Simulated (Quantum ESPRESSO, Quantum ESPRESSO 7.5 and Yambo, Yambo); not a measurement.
**Quasiparticle gap of SnS (puckered monolayer (GeS type)) in Yambo**

Aim: the G0W0 gap of SnS (puckered monolayer (GeS type)) on PBE, step by step.

Main program and level: Quantum ESPRESSO 7.5 and Yambo 5.3.0; PBE and many-body steps on it, plane waves.

**The experiments to reproduce.**

- Gap 1.95 eV: optical gap from PL emission peak; micro-photoluminescence, 543 nm excitation; 300 K; monolayer (liquid-exfoliated sheets drop-cast on SiO2) on SiO2 (“Liquid Phase Isolation of SnS Monolayers with Enhanced Optoelectronic Properties”, 2022, pmc:9951343).

**1. Set-up**

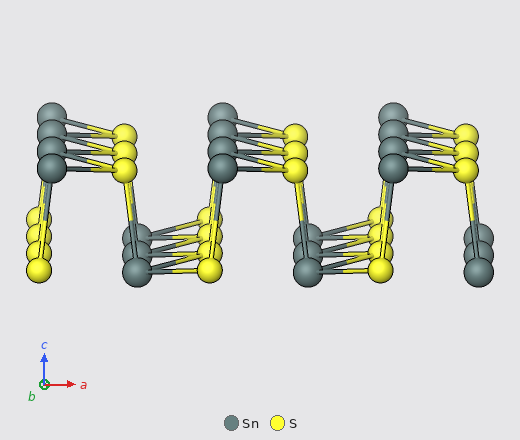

The cell as given, nearly edge on (tin teal, sulfur yellow). 3×3×1 cells are drawn. Some periodic images of atoms are drawn too.

The cell holds 4 atoms: 2 Sn and 2 S. Cell: a = 4.294 Å, b = 4.084 Å, c = 14.000 Å, α = 90.0°, β = 90.0°, γ = 90.0°. Vacuum lies along c.

The structure was relaxed with PBE. The runs that relaxed it are not among those shown.

**2. Ground state**

This step: Quantum ESPRESSO 7.5; DFT, PBE, plane waves, norm-conserving pseudopotentials.

The ground-state density comes first.

pw.in reads:

```
&control
  calculation = 'scf'
  prefix = 'x'
  outdir = 'o'
  pseudo_dir = 'pseudo'
/
&system
  ibrav = 0
  nat = 4
  ntyp = 2
  ecutwfc = 84.0
  nbnd = 34
  force_symmorphic = .true.
/
&electrons
  conv_thr = 1e-10
  electron_maxstep = 80
  mixing_beta = 0.5
/
ATOMIC_SPECIES
  Sn 118.71 Sn.upf
  S 32.06 S.upf
CELL_PARAMETERS angstrom
  4.2937521370 0.0000000000 0.0000000000
  0.0000000000 4.0838633490 0.0000000000
  0.0000000000 0.0000000000 14.0000000000
ATOMIC_POSITIONS crystal
  Sn 0.0878354805 0.0000000000 0.6015518218
  S 0.5121645194 0.5000000000 0.5825082115
  Sn 0.5878354805 0.5000000000 0.3984499430
  S 0.0121645194 0.0000000000 0.4174935532
K_POINTS automatic
  8 8 1 0 0 0
```

Run with:

```bash
OMP_NUM_THREADS=1 mpirun -n 8 pw.x -nk 8 -in pw.in > pw.out
```

Log:

```text
Program PWSCF v.7.5 starts

     This program is part of the open-source Quantum ESPRESSO suite
     for quantum simulation of materials; please cite
         "P. Giannozzi et al., J. Phys.:Condens. Matter 21 395502 (2009);
         "P. Giannozzi et al., J. Phys.:Condens. Matter 29 465901 (2017);
         "P. Giannozzi et al., J. Chem. Phys. 152 154105 (2020);
     in publications or presentations arising from this work. More details at
     Message from routine setup:
     using ibrav=0 with symmetry is DISCOURAGED, use correct ibrav instead

     G-vector sticks info

     bravais-lattice index     =            0
     lattice parameter (alat)  =       8.1140  a.u.
     unit-cell volume          =    1656.6578 (a.u.)^3
     number of atoms/cell      =            4
     number of atomic types    =            2
     number of electrons       =        56.00
     number of Kohn-Sham states=           34
     kinetic-energy cutoff     =      84.0000  Ry
     charge density cutoff     =     336.0000  Ry
     scf convergence threshold =      1.0E-10
     mixing beta               =       0.5000
     number of iterations used =            8  plain     mixing
     Exchange-correlation= PBE
                           (   1   4   3   4   0   0   0)

     celldm(1)=   8.114016  celldm(2)=   0.000000  celldm(3)=   0.000000
     celldm(4)=   0.000000  celldm(5)=   0.000000  celldm(6)=   0.000000

     crystal axes: (cart. coord. in units of alat)
               a(1) = (   1.000000   0.000000   0.000000 )
               a(2) = (   0.000000   0.951118   0.000000 )
               a(3) = (   0.000000   0.000000   3.260552 )

     reciprocal axes: (cart. coord. in units 2 pi/alat)
               b(1) = (  1.000000  0.000000  0.000000 )
               b(2) = (  0.000000  1.051395  0.000000 )
               b(3) = (  0.000000  0.000000  0.306697 )
     Pseudo is Norm-conserving + core correction, Zval = 22.0
     Generated using ONCVPSP code by D. R. Hamann
     Using radial grid of 1628 points,  6 beta functions with:
     Pseudo is Norm-conserving + core correction, Zval =  6.0
     Generated using ONCVPSP code by D. R. Hamann
     Using radial grid of 1146 points,  6 beta functions with:
     Sn               22.00   118.71000     Sn( 1.00)
     S                 6.00    32.06000     S ( 1.00)

      2 Sym. Ops. (no inversion) found

   Cartesian axes

     site n.     atom                  positions (alat units)
         1        Sn     tau(   1) = (   0.0878355   0.0000000   1.9613907  )
         2        S      tau(   2) = (   0.5121645   0.4755588   1.8992980  )
         3        Sn     tau(   3) = (   0.5878355   0.4755588   1.2991666  )
         4        S      tau(   4) = (   0.0121645   0.0000000   1.3612592  )

     number of k points=    25
                       cart. coord. in units 2pi/alat
        k(    1) = (   0.0000000   0.0000000   0.0000000), wk =   0.0312500
        k(    2) = (   0.0000000   0.1314243   0.0000000), wk =   0.0625000
        k(    3) = (   0.0000000   0.2628487   0.0000000), wk =   0.0625000
        k(    4) = (   0.0000000   0.3942730   0.0000000), wk =   0.0625000
        k(    5) = (   0.0000000  -0.5256973   0.0000000), wk =   0.0312500
        k(    6) = (   0.1250000   0.0000000   0.0000000), wk =   0.0625000
        k(    7) = (   0.1250000   0.1314243   0.0000000), wk =   0.1250000
        k(    8) = (   0.1250000   0.2628487   0.0000000), wk =   0.1250000
        k(    9) = (   0.1250000   0.3942730   0.0000000), wk =   0.1250000
        k(   10) = (   0.1250000  -0.5256973   0.0000000), wk =   0.0625000
     [... 13 further rows ...]
        k(   24) = (  -0.5000000   0.3942730   0.0000000), wk =   0.0625000
        k(   25) = (  -0.5000000  -0.5256973   0.0000000), wk =   0.0312500

     Dense  grid:   172389 G-vectors     FFT dimensions: (  48,  45, 160)

     Initial potential from superposition of free atoms

     starting charge      55.9969, renormalised to      56.0000
     Starting wfcs are   34 randomized atomic wfcs

     per-process dynamical memory:   151.8 Mb

     Self-consistent Calculation

     iteration #  1     ecut=    84.00 Ry     beta= 0.50

     Threshold (ethr) on eigenvalues was too large:
     Diagonalizing with lowered threshold

     total energy              =    -930.47441449 Ry
     estimated scf accuracy    <       0.23676296 Ry

     iteration #  2     ecut=    84.00 Ry     beta= 0.50

     total energy              =    -930.53477479 Ry
     estimated scf accuracy    <       0.06110037 Ry

     iteration #  3     ecut=    84.00 Ry     beta= 0.50

     total energy              =    -930.54649797 Ry
     estimated scf accuracy    <       0.00390290 Ry

     iteration #  4     ecut=    84.00 Ry     beta= 0.50

     total energy              =    -930.54706268 Ry
     estimated scf accuracy    <       0.00077148 Ry

     iteration #  5     ecut=    84.00 Ry     beta= 0.50

     total energy              =    -930.54711514 Ry
     estimated scf accuracy    <       0.00002654 Ry

     iteration #  6     ecut=    84.00 Ry     beta= 0.50

     total energy              =    -930.54712163 Ry
     estimated scf accuracy    <       0.00000579 Ry

     iteration #  7     ecut=    84.00 Ry     beta= 0.50

     total energy              =    -930.54712242 Ry
     estimated scf accuracy    <       0.00000281 Ry

     iteration #  8     ecut=    84.00 Ry     beta= 0.50

     total energy              =    -930.54712301 Ry
     estimated scf accuracy    <       0.00000027 Ry

     iteration #  9     ecut=    84.00 Ry     beta= 0.50

     total energy              =    -930.54712304 Ry
     estimated scf accuracy    <       0.00000002 Ry

     iteration # 10     ecut=    84.00 Ry     beta= 0.50

     total energy              =    -930.54712305 Ry
     estimated scf accuracy    <          1.6E-09 Ry

     iteration # 11     ecut=    84.00 Ry     beta= 0.50

     End of self-consistent calculation

          k = 0.0000 0.0000 0.0000 ( 21545 PWs)   bands (ev):

  -128.1787-128.1787 -83.9719 -83.9719 -83.9698 -83.9698 -83.9095 -83.9095
   -20.1583 -20.1490 -20.1419 -20.1353 -20.1315 -20.1037 -20.0947 -20.0895
   -20.0806 -20.0754 -12.3292 -10.9538  -5.4126  -3.5762  -2.7412  -2.2403
    -2.1414  -0.8888  -0.8662   0.6499   2.5521   4.3025   4.5543   4.9781
     5.4981   6.0640

          k = 0.0000 0.1314 0.0000 ( 21523 PWs)   bands (ev):

  -128.1787-128.1787 -83.9719 -83.9719 -83.9698 -83.9698 -83.9095 -83.9095
   -20.1554 -20.1465 -20.1435 -20.1381 -20.1290 -20.1040 -20.0949 -20.0885
   -20.0820 -20.0753 -12.2444 -10.9392  -5.6022  -3.9422  -2.6741  -2.1937
    -1.9835  -0.8808  -0.5246   0.5704   2.6713   4.3759   4.5593   4.6285
     5.0613   6.2952

          k = 0.0000 0.2628 0.0000 ( 21521 PWs)   bands (ev):

  -128.1787-128.1787 -83.9719 -83.9719 -83.9699 -83.9698 -83.9096 -83.9095
   -20.1502 -20.1474 -20.1416 -20.1408 -20.1246 -20.1054 -20.0952 -20.0860
   -20.0853 -20.0753 -12.0042 -10.9330  -5.9887  -4.7324  -2.4141  -1.9760
    -1.6315  -0.7840   0.0746   0.3331   3.0293   3.2187   4.1074   4.4745
     5.1089   5.2928

          k = 0.0000 0.3943 0.0000 ( 21550 PWs)   bands (ev):

     [... further k-points ...]

     highest occupied, lowest unoccupied level (ev):     0.8396    2.3666

!    total energy              =    -930.54712305 Ry
     estimated scf accuracy    <          4.5E-11 Ry

     The total energy is the sum of the following terms:
     one-electron contribution =   -1811.12692339 Ry
     hartree contribution      =     887.69677679 Ry
     xc contribution           =    -120.58996971 Ry
     ewald contribution        =     113.47299326 Ry

     convergence has been achieved in  11 iterations

     XML data file, charge density, pseudopotentials, collected wavefunctions

=------------------------------------------------------------------------------=
   JOB DONE.
=------------------------------------------------------------------------------=
```

It took 43 s on 8 MPI ranks of Arm Neoverse V2, shared host; peak memory 1.8 GiB.

Numbers from this step:

| Quantity | Value |
| --- | --- |
| total energy | -12660.7386 eV |
| gap | 1.527 eV |
| k of the valence top | 0.375, 0, 0 |
| k of the conduction bottom | 0, 0.375, 0 |
| least direct gap | 1.609 eV |

The gap is indirect, with the least direct gap 0.08 eV higher.

**3. Bands along the symmetry lines**

Levels along a band path, at the cheap level, show where the edges lie and whether the meshes to come will hold them.

pw.in reads:

```
&control
  calculation = 'bands'
  prefix = 'x'
  outdir = 'o'
  pseudo_dir = 'pseudo'
/
&system
  ibrav = 0
  nat = 4
  ntyp = 2
  ecutwfc = 84.0
  nbnd = 34
  force_symmorphic = .true.
/
&electrons
  conv_thr = 1e-9
  electron_maxstep = 80
  diago_full_acc = .true.
  diago_thr_init = 5e-6
/
ATOMIC_SPECIES
  Sn 118.71 Sn.upf
  S 32.06 S.upf
CELL_PARAMETERS angstrom
  4.2937521370 0.0000000000 0.0000000000
  0.0000000000 4.0838633490 0.0000000000
  0.0000000000 0.0000000000 14.0000000000
ATOMIC_POSITIONS crystal
  Sn 0.0878354805 0.0000000000 0.6015518218
  S 0.5121645194 0.5000000000 0.5825082115
  Sn 0.5878354805 0.5000000000 0.3984499430
  S 0.0121645194 0.0000000000 0.4174935532
K_POINTS crystal
  33
  0.00000000 0.00000000 0.00000000 1
  0.06250000 0.00000000 0.00000000 1
  0.12500000 0.00000000 0.00000000 1
  0.18750000 0.00000000 0.00000000 1
  0.25000000 0.00000000 0.00000000 1
  0.31250000 0.00000000 0.00000000 1
  0.37500000 0.00000000 0.00000000 1
  0.43750000 0.00000000 0.00000000 1
  0.50000000 0.00000000 0.00000000 1
  0.50000000 0.06250000 0.00000000 1
  0.50000000 0.12500000 0.00000000 1
  0.50000000 0.18750000 0.00000000 1
  0.50000000 0.25000000 0.00000000 1
  0.50000000 0.31250000 0.00000000 1
  0.50000000 0.37500000 0.00000000 1
  0.50000000 0.43750000 0.00000000 1
  0.50000000 0.50000000 0.00000000 1
  0.43750000 0.50000000 0.00000000 1
  0.37500000 0.50000000 0.00000000 1
  0.31250000 0.50000000 0.00000000 1
  0.25000000 0.50000000 0.00000000 1
  0.18750000 0.50000000 0.00000000 1
  0.12500000 0.50000000 0.00000000 1
  0.06250000 0.50000000 0.00000000 1
  0.00000000 0.50000000 0.00000000 1
  0.00000000 0.43750000 0.00000000 1
  0.00000000 0.37500000 0.00000000 1
  0.00000000 0.31250000 0.00000000 1
  0.00000000 0.25000000 0.00000000 1
  0.00000000 0.18750000 0.00000000 1
  0.00000000 0.12500000 0.00000000 1
  0.00000000 0.06250000 0.00000000 1
  0.00000000 0.00000000 0.00000000 1
```

Log:

```text
[banner, memory and clock lines left out]
Program PWSCF v.7.5 starts

     Atomic positions and unit cell read from directory:
     o/x.save/

     Message from routine setup:
     using ibrav=0 with symmetry is DISCOURAGED, use correct ibrav instead

     G-vector sticks info

     bravais-lattice index     =            0
     lattice parameter (alat)  =       8.1140  a.u.
     unit-cell volume          =    1656.6578 (a.u.)^3
     number of atoms/cell      =            4
     number of atomic types    =            2
     number of electrons       =        56.00
     number of Kohn-Sham states=           34
     kinetic-energy cutoff     =      84.0000  Ry
     charge density cutoff     =     336.0000  Ry
     Exchange-correlation= PBE
                           (   1   4   3   4   0   0   0)

     celldm(1)=   8.114016  celldm(2)=   0.000000  celldm(3)=   0.000000
     celldm(4)=   0.000000  celldm(5)=   0.000000  celldm(6)=   0.000000

     crystal axes: (cart. coord. in units of alat)
               a(1) = (   1.000000   0.000000   0.000000 )
               a(2) = (   0.000000   0.951118   0.000000 )
               a(3) = (   0.000000   0.000000   3.260552 )

     reciprocal axes: (cart. coord. in units 2 pi/alat)
               b(1) = (  1.000000  0.000000  0.000000 )
               b(2) = (  0.000000  1.051395  0.000000 )
               b(3) = (  0.000000  0.000000  0.306697 )
     Pseudo is Norm-conserving + core correction, Zval = 22.0
     Generated using ONCVPSP code by D. R. Hamann
     Using radial grid of 1628 points,  6 beta functions with:
     Pseudo is Norm-conserving + core correction, Zval =  6.0
     Generated using ONCVPSP code by D. R. Hamann
     Using radial grid of 1146 points,  6 beta functions with:
     Sn               22.00   118.71000     Sn( 1.00)
     S                 6.00    32.06000     S ( 1.00)

      2 Sym. Ops. (no inversion) found

   Cartesian axes

     site n.     atom                  positions (alat units)
         1        Sn     tau(   1) = (   0.0878355   0.0000000   1.9613907  )
         2        S      tau(   2) = (   0.5121645   0.4755588   1.8992980  )
         3        Sn     tau(   3) = (   0.5878355   0.4755588   1.2991666  )
         4        S      tau(   4) = (   0.0121645   0.0000000   1.3612592  )

     number of k points=    33
                       cart. coord. in units 2pi/alat
        k(    1) = (   0.0000000   0.0000000   0.0000000), wk =   0.0606061
        k(    2) = (   0.0625000   0.0000000   0.0000000), wk =   0.0606061
        k(    3) = (   0.1250000   0.0000000   0.0000000), wk =   0.0606061
[...]
[... 21 further rows ...]
        k(   32) = (   0.0000000   0.0657122   0.0000000), wk =   0.0606061
        k(   33) = (   0.0000000   0.0000000   0.0000000), wk =   0.0606061

     Dense  grid:   172389 G-vectors     FFT dimensions: (  48,  45, 160)

     The potential is recalculated from file :
     o/x.save/charge-density

     Starting wfcs are   34 randomized atomic wfcs

     Band Structure Calculation

     End of band structure calculation

          k = 0.0000 0.0000 0.0000 ( 21545 PWs)   bands (ev):

  -128.1787-128.1787 -83.9719 -83.9719 -83.9699 -83.9698 -83.9096 -83.9095
   -20.1583 -20.1490 -20.1419 -20.1353 -20.1315 -20.1037 -20.0948 -20.0895
   -20.0806 -20.0754 -12.3292 -10.9538  -5.4126  -3.5762  -2.7412  -2.2403
    -2.1414  -0.8888  -0.8662   0.6499   2.5521   4.3025   4.5543   4.9781
     5.4981   6.0640

          k = 0.0625 0.0000 0.0000 ( 21571 PWs)   bands (ev):

  -128.1788-128.1787 -83.9719 -83.9719 -83.9699 -83.9698 -83.9096 -83.9095
[...]
5.3718   6.1008

          k = 0.1250 0.0000 0.0000 ( 21563 PWs)   bands (ev):

  -128.1787-128.1787 -83.9719 -83.9719 -83.9699 -83.9698 -83.9096 -83.9095
[...]
5.0531   6.1663

[...]
k = 0.0000 0.0657 0.0000 ( 21561 PWs)   bands (ev):

  -128.1787-128.1787 -83.9719 -83.9719 -83.9699 -83.9698 -83.9096 -83.9095
[...]
5.3088   6.1831

          k = 0.0000 0.0000 0.0000 ( 21545 PWs)   bands (ev):

  -128.1787-128.1787 -83.9719 -83.9719 -83.9699 -83.9698 -83.9096 -83.9095
[...]
-20.0806 -20.0754 -12.3292 -10.9538  -5.4126  -3.5762  -2.7412  -2.2403
    -2.1414  -0.8888  -0.8662   0.6499   2.5521   4.3025   4.5543   4.9781
     5.4981   6.0641

     XML data file, pseudopotentials, collected wavefunctions
```

Run time: 14 s. Hardware: 8 MPI ranks; peak memory 1.4 GiB; 1.8 min of CPU time.

Numbers from this step:

* gap: 1.498 eV
* k of the valence top: 0.375, 0, 0
* k of the conduction bottom: 0, 0.4375, 0
* least direct gap: 1.609 eV

The gap is 1.498 eV, −0.029 eV from the run before at this level.

The electronic bands at the labelled points (eV, zero at the top of the highest filled band):

| point | band 25 | band 26 | band 27 | band 28 | band 29 | band 30 | band 31 | band 32 |
| --- | --- | --- | --- | --- | --- | --- | --- | --- |
| Γ | -2.98 | -1.73 | -1.71 | -0.19 | 1.71 | 3.46 | 3.71 | 4.14 |
| X | -1.83 | -1.83 | -0.29 | -0.29 | 1.90 | 1.90 | 2.99 | 2.99 |
| S | -3.21 | -3.21 | -1.50 | -1.50 | 3.65 | 3.65 | 4.56 | 4.56 |
| Y | -1.83 | -1.83 | -0.48 | -0.48 | 1.77 | 1.77 | 2.75 | 2.75 |
| Γ | -2.98 | -1.73 | -1.71 | -0.19 | 1.71 | 3.46 | 3.71 | 4.14 |

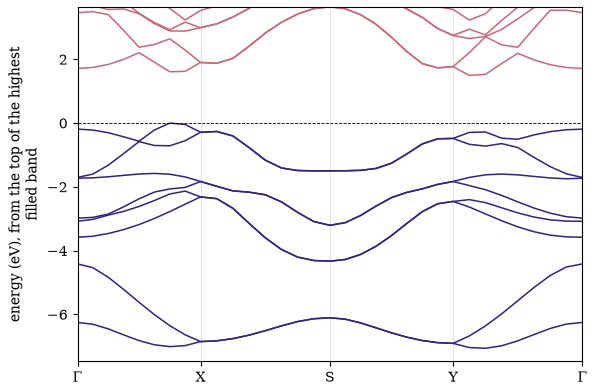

Electronic bands along the path; lines of filled and empty bands in two colours.

(Continued in part 2 of 3.)

[Paths, hosts, dates, memory and timing lines, banners, echoed tables and standing remarks are left out of the program output.]

[Logs are printed without paths, hosts, clocks, repeated set-up lines and the standing remarks that a program may print on its own settings, such as how far it seeks lower states.]

[Runs of the session that timed out or met a known fault of the program may be left out.]

[Hosts, paths, dates, database ids (printed as entryN), source tags and the programs' standing remarks are cut or masked in the printed files.]
